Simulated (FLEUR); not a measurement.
## A series of single points on Ca

System: Ca (Fm-3m, 1 atom in the cell).
Method: Kohn-Sham DFT of a periodic cell, PBE, all-electron, no spin polarisation (FLEUR MaX-R8.1 (later development tree)).

The 7 runs differ only in the geometry, by an even scaling of the cell at fixed fractional positions. The structure derives from an entry of the Crystallography Open Database.

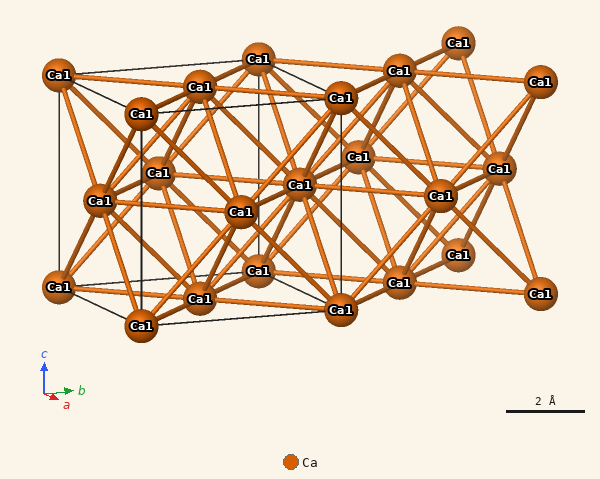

Figure 1. The structure of run 4 (ball-and-stick view of the cell 4 times as large as that of the calculation, set on its symmetry axes, repeated 1 × 2 × 1, seen slightly off an axis; atoms are numbered from 1 in the order of the input).

**Input of run 4**
```
<?xml version="1.0" encoding="UTF-8" standalone="no"?>
<fleurInput fleurInputVersion="0.39">
   <comment>
      Ca                                                                                                  
   </comment>
   <calculationSetup>
      <cutoffs Kmax="4.1" Gmax="12.7" GmaxXC="12.7" numbands="0"/>
      <scfLoop itmax="60" minDistance="0.00001" maxIterBroyd="15" imix="Anderson" alpha="0.05" precondParam="0.0" spinf="2.0" sdNocoIR="T"/>
      <coreElectrons ctail="T" frcor="F" kcrel="0" coretail_lmax="0"/>
      <xcFunctional name="pbe" relativisticCorrections="F"/>
      <magnetism jspins="1"/>
      <soc l_soc="F" theta="0.0" phi="0.0" spav="F"/>
      <expertModes spex="0" secvar="F"/>
      <geometryOptimization l_f="T" forcealpha="1.0" forcemix="BFGS" epsdisp="0.0005" epsforce="0.0002"/>
      <ldaU l_linMix="F" mixParam="0.05" spinf="1.0"/>
   </calculationSetup>
   <cell>
      <bzIntegration valenceElectrons="10.0" mode="hist" fermiSmearingEnergy="0.00183747">
         <kPointListSelection listName="default-1"/>
         <!-- k-points included here -->
         <xi:include xmlns:xi="http://www.w3.org/2001/XInclude" href="kpts.xml"> </xi:include>
      </bzIntegration>
      <!-- symmetry operations included here -->
      <xi:include xmlns:xi="http://www.w3.org/2001/XInclude" href="sym.xml"> </xi:include>
      <bulkLattice scale="1.0">
         <bravaisMatrix>
            <row-1>    0.0000000000000000     5.2802727373573202     5.2802727373573202</row-1>
            <row-2>    5.2802727373573202     0.0000000000000000     5.2802727373573202</row-2>
            <row-3>    5.2802727373573202     5.2802727373573202     0.0000000000000000</row-3>
         </bravaisMatrix>
      </bulkLattice>
   </cell>
   <atomSpecies>
      <species name="Calcium (Ca)" element="Ca" atomicNumber="20">
         <mtSphere radius="2.66" gridPoints="879" logIncrement="0.014"/>
         <atomicCutoffs lmax="11" lnonsphr="8"/>
         <electronConfig flipSpins="F">
            <coreConfig>(1s1/2) (2s1/2) (2p1/2) (2p3/2)</coreConfig>
            <valenceConfig>(3s1/2) (3p1/2) (3p3/2) (4s1/2)</valenceConfig>
         </electronConfig>
         <energyParameters s="4" p="3" d="3" f="4"/>
         <lo type="SCLO" l="0" n="3" eDeriv="0"/>
         <lo type="HELO" l="1" n="4" eDeriv="0"/>
         <lo type="HELO" l="1" n="4" eDeriv="1"/>
         <lo type="SCLO" l="2" n="3" eDeriv="2"/>
         <lo type="SCLO" l="3" n="4" eDeriv="2"/>
      </species>
   </atomSpecies>
   <atomGroups>
      <atomGroup species="Calcium (Ca)">
         <relPos label="                   1">.0000000000 .0000000000 .0000000000</relPos>
         <force calculate="T" relaxXYZ="TTT"/>
      </atomGroup>
   </atomGroups>
   <output dos="F" band="F" slice="F">
      <checks vchk="F" cdinf="F"/>
      <bandDOS minEnergy="-.5*Htr" maxEnergy="0.5*Htr" sigma="0.015" storeEVData="T"/>
      <vacuumDOS vacdos="F" integ="F" star="F" nstars="0" locx1="0.0" locy1="0.0" locx2="0.0" locy2="0.0" nstm="0" tworkf="0.0"/>
      <unfoldingBand unfoldBand="F" supercellX="1" supercellY="1" supercellZ="1"/>
      <plotting iplot="0" polar="F">
         <plot TwoD="T" vec1="  1.0  0.0  0.0" vec2="  0.0  1.0  0.0" vec3="  0.0  0.0  1.0" zero="  0.0  0.0  0.0" file="plot"/>
      </plotting>
      <chargeDensitySlicing numkpt="0" minEigenval="0.0" maxEigenval="0.0" nnne="0" pallst="F"/>
      <specialOutput eonly="F"/>
      <moessbauerParams electricFieldGradient="T" isomerShift="T" coreHyperfine="T" valenceHyperfine="T"/>
      <magneticCircularDichroism mcd="F" energyLo="-10.0" energyUp="0.0"/>
   </output>
  <!-- We include the file relax.xml here to enable relaxations (see documentation) -->
  <xi:include xmlns:xi="http://www.w3.org/2001/XInclude" href="relax.xml"> <xi:fallback/> </xi:include>
</fleurInput>
```

Command:
```bash
inpgen -f crystal.txt -profile fastHighL; fleur_MPI
```

Run 2 has the same physical settings and fractional positions; its lattice vectors (Å) are:
```
   0.000000    2.756436    2.756436
   2.756436    0.000000    2.756436
   2.756436    2.756436    0.000000
```

**Results, with one run withheld**

| run | volume per atom (Å³) | free energy per atom, from the lowest run given (meV) |
| --- | --- | --- |
| 1 | 41.014 | 1.31 |
| 2 | 41.886 | ? |
| 3 | 42.759 | 0.00 |
| 4 | 43.632 | 2.17 |
| 5 | 44.504 | 6.01 |
| 6 | 45.377 | 11.39 |
| 7 | 46.250 | 18.16 |

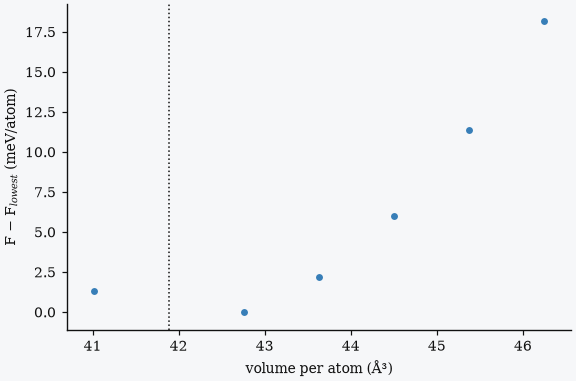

Figure 2. Free energy per atom of the runs given; the dotted line marks run 2.

Estimate the energy of run 2 from the others.

A cubic polynomial in V^(−2/3) (the Birch–Murnaghan form), fitted to the 6 runs given, misses them by under 0.01 meV per atom. With x = V^(−2/3) − 0.08040 Å⁻², it reads F = 3.0394 − 3257.5 x + 7.6801e+05 x² − 3.0221e+06 x³ (meV per atom). At run 2 it gives −0.34 meV per atom, and the run itself gives −0.35. The fit has its minimum at 42.164 Å³ per atom, where V d²F/dV² gives 17.2 GPa: the bulk modulus at this level, since symmetry fixes the shape and the positions.

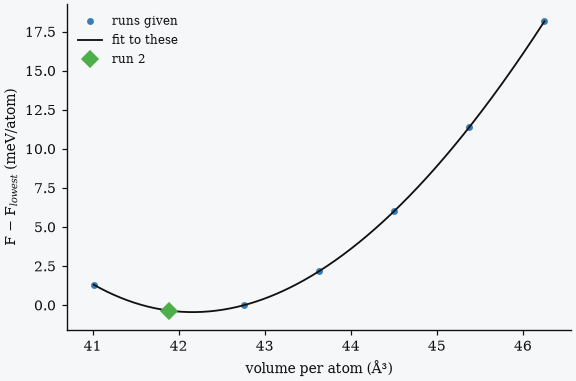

Figure 3. The fit and the withheld run.

**Output (run 2)**
```
Welcome to FLEUR        (www.flapw.de)
      MaX-Release 8.1          (www.max-centre.eu)

 ========== k-point set info ==========
 Selected k-point list: default-1
 k-point list type: mesh
 8 x 8 x 8
 Number of k points: 29

 ------------Calculation Setup---------------------------
 Number of MPI-tasks      :            1
 Number of PE/node        :            1
 Number of OMP-threads    :            1
 Most efficient MPI parallelization for:
           1          29
 Additional eigenvalue parallelization possible
 Number of basis functions:          377
 Approximate size of matrices (H+S) per k-point:         0.002 GB
 --------------------------------------------------------

 Iteration:     1   Distance:       1.90635486 me/bohr^3

 Iteration:     2   Distance:       1.80057623 me/bohr^3

 Iteration:     3   Distance:       0.68194300 me/bohr^3

 Iteration:     4   Distance:       0.16614817 me/bohr^3

 Iteration:     5   Distance:       0.11363174 me/bohr^3

 Iteration:     6   Distance:       0.00512900 me/bohr^3

 Iteration:     7   Distance:       0.00461715 me/bohr^3

 Iteration:     8   Distance:       0.00019366 me/bohr^3

 Iteration:     9   Distance:       0.00011438 me/bohr^3

 Iteration:    10   Distance:       0.00001130 me/bohr^3

 Iteration:    11   Distance:       0.00000069 me/bohr^3

 ********************************************************************
 Run finished successfully
 Stop message:
   all done
 ********************************************************************
```

Wall time of the runs: PBE equation of state (6 runs), 18 to 20 s each; PBE single point, 28 s. They ran on one thread of Intel Xeon Platinum 8259CL (Skylake/Cascade Lake). The times give a sense of scale, and aren't a controlled comparison. The hosts were shared with other jobs.
